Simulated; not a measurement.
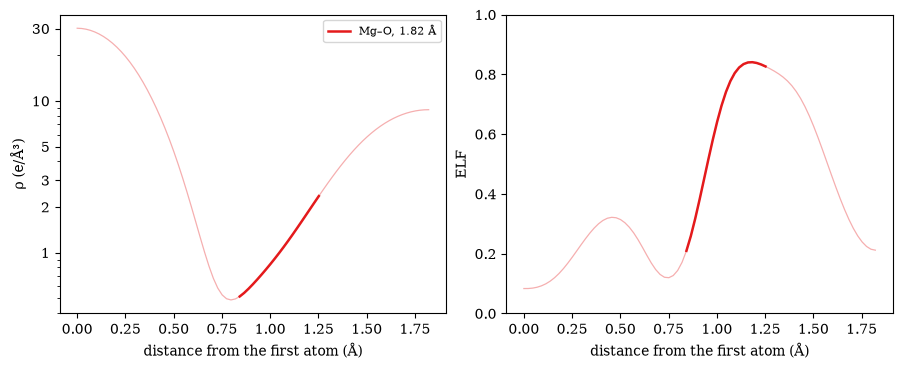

Figure. MgO. Valence pseudo-density and ELF along straight lines between neighbouring atoms. Thin, pale parts lie inside the atomic spheres.

Space group P6₃mc; a point of a scan over the structure, not its minimum; a structure from a database of computed crystals, not necessarily the ambient phase; not relaxed (largest force 1.9 eV/Å); computed pressure about 27 GPa in this cell; PAW files of the earlier set (soft_1).

Method: DFT PBEsol, scalar-relativistic, plane waves, PAW.

In a PAW calculation such maps are meaningful between the atoms, not at the nuclei.

Question: What kind of bonding do the profiles show?

Answer: Mg–O (1.82 Å): ρ at the midpoint is about 0.62 e/Å³; the ELF peaks at about 0.85 in the valence shell of O, 0.6 Å from its nucleus, and is about 0.40 at the midpoint; an ionic contact with no shared pair.

Run time: the PBEsol single point behind this (8 atoms in its input) needed 19 s on 2 threads of Arm Neoverse N1, with a peak memory of 0.4 GiB. The host was shared, and the program was a development build.
